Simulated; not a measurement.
Molecular dynamics of C2H2ClFSn (part 1 of 2)

- system: C2H2ClFSn
- method: UKS PBE-d4/def2-SVP

The geometry comes from this level: PBE0-D4/def2-TZVP.

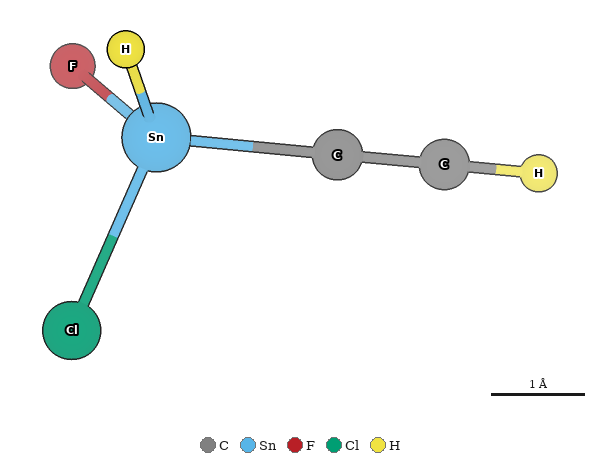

Figure 1. The starting structure (ball-and-stick view, seen at a tilt). Sticks mark near contacts. Bond lengths as drawn: Cl–Sn 2.30 Å, C–C 1.20 Å, C–H 1.07 Å, C–Sn 2.06 Å, F–Sn 1.91 Å and H–Sn 1.69 Å.

## Input
```yaml
crystal:
  periodic: [false, false, false]
  atoms:
    - {symbol: C, position_ang: [-0.652603, 0.280523, 2.050753]}
    - {symbol: C, position_ang: [-0.258662, 0.086060, 0.928924]}
    - {symbol: Sn, position_ang: [0.457476, -0.240327, -0.969616]}
    - {symbol: F, position_ang: [-0.762184, -1.450209, -1.798015]}
    - {symbol: Cl, position_ang: [0.282746, 1.706583, -2.185151]}
    - {symbol: H, position_ang: [-1.009519, 0.452645, 3.041161]}
    - {symbol: H, position_ang: [2.004044, -0.903375, -1.113856]}
basis:
  gaussian: {orbitals: def2-SVP}
magnetization: {spin_polarized: true, initial_magnetization: 0}
hamiltonian: {xc: {name: PBE}, dispersion: d4}
md: {timestep: 2 fs, n_steps: 20, ensemble: nvt_nose_hoover, temperature: 700, initial_velocities: maxwell_boltzmann, seed: 257}
```

Launched with:
```bash
dft run in.yaml --threads 4 --pin off --events-out ev --progress --plain --max-ram 10444MiB
```

## Log
```
Functional definition: PBE
  name "PBE"
  cite "Perdew, Burke & Ernzerhof, Phys. Rev. Lett. 77, 3865 (1996) doi:10.1103/PhysRevLett.77.3865"
  parent pbe
  parameter kappa = 0.804
  parameter beta = 0.06672455060314922
  exchange = pbe_x(kappa = kappa, mu = beta*pi^2/3)
  correlation = pbe_c(beta = beta)
1066 factors; their error is unknown
mean field evaluation 1: about -23150.6908 eV, gradient 4.0e1 eV
mean field evaluation 2: about -23119.3498 eV, gradient 9.4e1 eV
mean field evaluation 4: about -23157.8638 eV, gradient 1.3e1 eV
mean field evaluation 8: about -23158.6753 eV, gradient 2.4e-1 eV
mean field evaluation 16: about -23158.6399 eV, gradient 6.1e-5 eV
mean field -23158.63991628 eV, -851.0643194334 hartree, gradient 6.1e-5 eV, S^2 0.000000; 0 other end points of the search recorded, 0 dependent functions left out
the calculation of the forces begins
reference -23158.63995591 eV, -851.0643208896 hartree; 31, 31 occupied and 65, 65 virtual orbitals, 1066 factors
md step     0: t =     0.00 fs  T =   700.0 K  F+E_penalty+E_count = -23158.81573041 eV  E_kin = 0.452410 eV  conserved = -23158.36332041 eV  (30 SCF iters)
these checks for a lower state are left out or cut short: starts, cluster_reference, orbital_swaps, neighbouring_geometries, increment
1066 factors; their error is unknown
mean field -23158.68646603 eV, -851.0660301050 hartree, gradient 7.1e-5 eV, S^2 0.000000; 0 other end points of the search recorded, 0 dependent functions left out
[... from here on the field's lines of each further geometry are left out, up to the last ...]
md step     1: t =     2.00 fs  T =   765.5 K  F+E_penalty+E_count = -23158.86143805 eV  E_kin = 0.494763 eV  conserved = -23158.36667011 eV  (30 SCF iters, 5 dispersion substeps)
md step     2: t =     4.00 fs  T =   753.0 K  F+E_penalty+E_count = -23158.85261549 eV  E_kin = 0.486694 eV  conserved = -23158.36588062 eV  (30 SCF iters, 5 dispersion substeps)
md step     3: t =     6.00 fs  T =   676.7 K  F+E_penalty+E_count = -23158.79964793 eV  E_kin = 0.437372 eV  conserved = -23158.36217824 eV  (30 SCF iters, 5 dispersion substeps)
md step     4: t =     8.00 fs  T =   604.7 K  F+E_penalty+E_count = -23158.75373413 eV  E_kin = 0.390795 eV  conserved = -23158.36279941 eV  (30 SCF iters, 5 dispersion substeps)
md step     5: t =    10.00 fs  T =   536.4 K  F+E_penalty+E_count = -23158.71071025 eV  E_kin = 0.346666 eV  conserved = -23158.36390738 eV  (30 SCF iters, 5 dispersion substeps)
md step     6: t =    12.00 fs  T =   446.7 K  F+E_penalty+E_count = -23158.65264753 eV  E_kin = 0.288693 eV  conserved = -23158.36387915 eV  (30 SCF iters, 5 dispersion substeps)
md step     7: t =    14.00 fs  T =   349.5 K  F+E_penalty+E_count = -23158.58607487 eV  E_kin = 0.225881 eV  conserved = -23158.36024290 eV  (31 SCF iters, 5 dispersion substeps)
md step     8: t =    16.00 fs  T =   298.8 K  F+E_penalty+E_count = -23158.55531998 eV  E_kin = 0.193115 eV  conserved = -23158.36243774 eV  (31 SCF iters, 5 dispersion substeps)
md step     9: t =    18.00 fs  T =   270.2 K  F+E_penalty+E_count = -23158.53714418 eV  E_kin = 0.174644 eV  conserved = -23158.36297965 eV  (30 SCF iters, 5 dispersion substeps)
md step    10: t =    20.00 fs  T =   246.5 K  F+E_penalty+E_count = -23158.52018223 eV  E_kin = 0.159298 eV  conserved = -23158.36167017 eV  (32 SCF iters, 5 dispersion substeps)
md step    11: t =    22.00 fs  T =   250.4 K  F+E_penalty+E_count = -23158.52195607 eV  E_kin = 0.161816 eV  conserved = -23158.36130541 eV  (32 SCF iters, 5 dispersion substeps)
md step    12: t =    24.00 fs  T =   290.1 K  F+E_penalty+E_count = -23158.54809457 eV  E_kin = 0.187521 eV  conserved = -23158.36224500 eV  (30 SCF iters, 5 dispersion substeps)
md step    13: t =    26.00 fs  T =   339.7 K  F+E_penalty+E_count = -23158.58212429 eV  E_kin = 0.219580 eV  conserved = -23158.36490310 eV  (30 SCF iters, 5 dispersion substeps)
md step    14: t =    28.00 fs  T =   360.7 K  F+E_penalty+E_count = -23158.59223796 eV  E_kin = 0.233146 eV  conserved = -23158.36231146 eV  (30 SCF iters, 5 dispersion substeps)
md step    15: t =    30.00 fs  T =   393.7 K  F+E_penalty+E_count = -23158.61139393 eV  E_kin = 0.254422 eV  conserved = -23158.36121904 eV  (30 SCF iters, 5 dispersion substeps)
md step    16: t =    32.00 fs  T =   458.4 K  F+E_penalty+E_count = -23158.65502572 eV  E_kin = 0.296236 eV  conserved = -23158.36429997 eV  (30 SCF iters, 5 dispersion substeps)
md step    17: t =    34.00 fs  T =   490.8 K  F+E_penalty+E_count = -23158.67694180 eV  E_kin = 0.317202 eV  conserved = -23158.36675119 eV  (30 SCF iters, 5 dispersion substeps)
md step    18: t =    36.00 fs  T =   446.2 K  F+E_penalty+E_count = -23158.64279059 eV  E_kin = 0.288394 eV  conserved = -23158.36297469 eV  (30 SCF iters, 5 dispersion substeps)
md step    19: t =    38.00 fs  T =   387.3 K  F+E_penalty+E_count = -23158.60110727 eV  E_kin = 0.250307 eV  conserved = -23158.36085992 eV  (32 SCF iters, 5 dispersion substeps)
the calculation of the forces begins
reference -23158.41388209 eV, -851.0560128301 hartree; 31, 31 occupied and 65, 65 virtual orbitals, 1066 factors
1066 factors; their error is unknown
mean field -23158.41384154 eV, -851.0560113398 hartree, gradient 8.7e-5 eV, S^2 0.000000; 1 other end points of the search recorded, 0 dependent functions left out
the calculation of the forces begins
reference -23158.41388209 eV, -851.0560128301 hartree; 31, 31 occupied and 65, 65 virtual orbitals, 1066 factors
md step    20: t =    40.00 fs  T =   358.3 K  F+E_penalty+E_count = -23158.58358066 eV  E_kin = 0.231598 eV  conserved = -23158.36346363 eV  (32 SCF iters, 5 dispersion substeps)
```

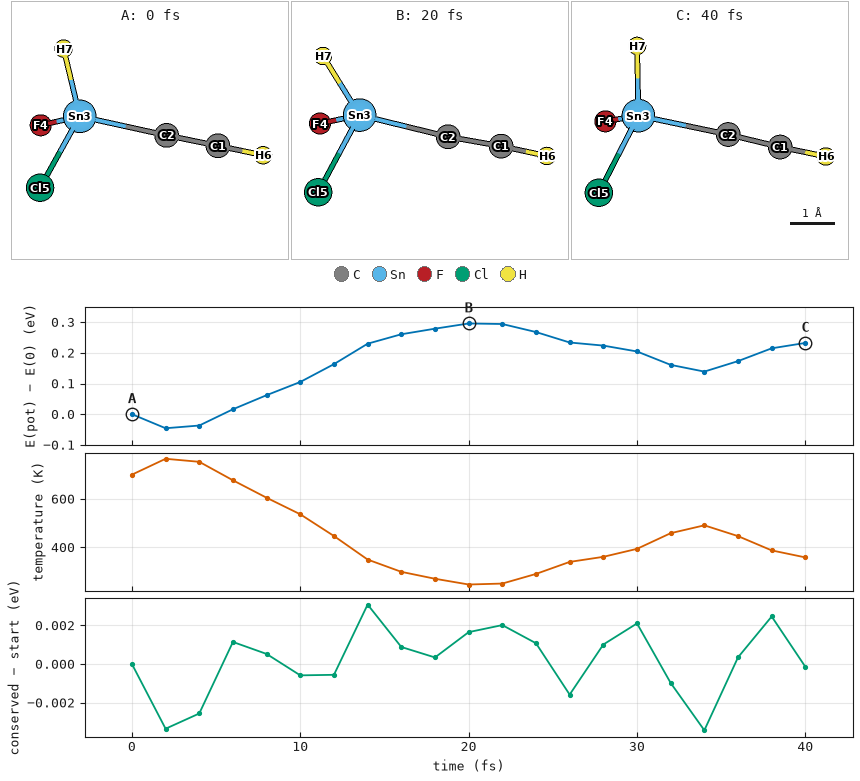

Figure 2. Frames of the molecular dynamics (ball-and-stick, seen at a tilt) above the curves, on which the letters mark them. The trajectory kept here has 21 frames over 40 fs. The temperature starts at 700 K, ranges from 246 to 766 K and averages 366 K over the second half. The potential energy ends 0.232 eV above its first value. The conserved quantity stays within 0.0065 eV. After an unweighted best fit of the last frame on the first, the root-mean-square displacement is 0.14 Å, and Cl5 has moved furthest (0.24 Å).

```
Total energy: -23158.58362121 eV, -851.0622506279 hartree
Atom 0 at    -0.724238     0.267363     2.106022 Å, force     0.679061    -0.274512    -1.458623 eV/Å
Atom 1 at    -0.220816     0.111116     0.971932 Å, force    -0.966625     0.261220     1.460245 eV/Å
Atom 2 at     0.452121    -0.278653    -0.988126 Å, force     0.754811     2.305432     0.672432 eV/Å
Atom 3 at    -0.763700    -1.576188    -1.663869 Å, force    -0.680371    -0.715931    -0.644172 eV/Å
Atom 4 at     0.315312     1.899494    -2.239429 Å, force     0.055448    -1.540551     0.689347 eV/Å
Atom 5 at    -1.149098     0.370854     3.107759 Å, force     0.158955     0.021632    -0.306027 eV/Å
Atom 6 at     2.060187    -0.859772    -0.791016 Å, force    -0.001279    -0.057290    -0.413202 eV/Å
Dipole moment:     0.278880    -0.164364     0.395256 e Å
```

## Trajectory as extended XYZ (Å, eV, eV/Å), 21 frames, from step=0 to step=20
```
7
Properties=species:S:1:pos:R:3:forces:R:3 step=0 time_fs=0.0 energy=-23158.81573 temperature=700.0
C    -0.6526    0.2805    2.0508   -0.5748   0.2808   1.6248
C    -0.2587    0.0861    0.9289    0.6456  -0.2907  -1.7530
Sn    0.4575   -0.2403   -0.9696    0.6002   0.0955   0.4784
F    -0.7622   -1.4502   -1.7980   -0.7450  -0.7589  -0.5131
Cl    0.2827    1.7066   -2.1852   -0.0496   0.7052  -0.4219
H    -1.0095    0.4526    3.0412   -0.2159   0.1023   0.5984
H     2.0040   -0.9034   -1.1139    0.3395  -0.1342  -0.0137
7
Properties=species:S:1:pos:R:3:forces:R:3 step=1 time_fs=2.0 energy=-23158.86144 temperature=765.5
C    -0.6591    0.2789    2.0628   -0.0798   0.0682   0.2113
C    -0.2606    0.0905    0.9235    0.1114  -0.0376  -0.0570
Sn    0.4597   -0.2423   -0.9671    0.1609   0.0386  -0.0783
F    -0.7720   -1.4691   -1.7996   -0.4410  -0.4034  -0.2598
Cl    0.2844    1.7225   -2.1924   -0.0465   0.4442  -0.2349
H    -1.0183    0.4589    3.0584   -0.1325   0.0453   0.3511
H     1.9824   -0.9107   -1.2241    0.4274  -0.1552   0.0676
7
Properties=species:S:1:pos:R:3:forces:R:3 step=2 time_fs=4.0 energy=-23158.85261 temperature=753.0
C    -0.6658    0.2775    2.0754    0.2251  -0.0310  -0.6717
C    -0.2622    0.0947    0.9180   -0.4074   0.1897   1.5811
Sn    0.4619   -0.2443   -0.9646    0.0396  -0.1580  -0.6784
F    -0.7827   -1.4888   -1.8017   -0.1425  -0.0600  -0.0161
Cl    0.2861    1.7389   -2.1998   -0.0407   0.1967  -0.0584
H    -1.0322    0.4669    3.0890    0.1177  -0.0959  -0.3594
H     1.9771   -0.9240   -1.3317    0.2082  -0.0415   0.2029
7
Properties=species:S:1:pos:R:3:forces:R:3 step=3 time_fs=6.0 energy=-23158.79965 temperature=676.7
C    -0.6718    0.2760    2.0859    0.4367  -0.0854  -1.2793
C    -0.2651    0.0996    0.9175   -0.6450   0.2753   2.3993
Sn    0.4641   -0.2464   -0.9623    0.0191  -0.3753  -1.2079
F    -0.7937   -1.5086   -1.8038    0.1336   0.2538   0.2056
Cl    0.2877    1.7555   -2.2073   -0.0331  -0.0358   0.1062
H    -1.0416    0.4711    3.1059    0.2036  -0.1528  -0.6099
H     1.9799   -0.9388   -1.4315   -0.1149   0.1202   0.3861
7
Properties=species:S:1:pos:R:3:forces:R:3 step=4 time_fs=8.0 energy=-23158.75373 temperature=604.7
C    -0.6764    0.2742    2.0924    0.5401  -0.1131  -1.5635
C    -0.2700    0.1054    0.9247   -0.4923   0.1834   2.0889
Sn    0.4664   -0.2485   -0.9604   -0.1129  -0.4997  -1.5465
F    -0.8044   -1.5279   -1.8055    0.3755   0.5273   0.3971
Cl    0.2892    1.7721   -2.2147   -0.0254  -0.2510   0.2568
H    -1.0432    0.4696    3.0995    0.0481  -0.0808  -0.1863
H     1.9782   -0.9491   -1.5166   -0.3331   0.2340   0.5533
```

Run time: the run behind this (7 atoms in its input) took 23 s of wall time on 4 threads of Intel Xeon Platinum 8259CL. The host was shared, so the time is rough. The program was a development build.
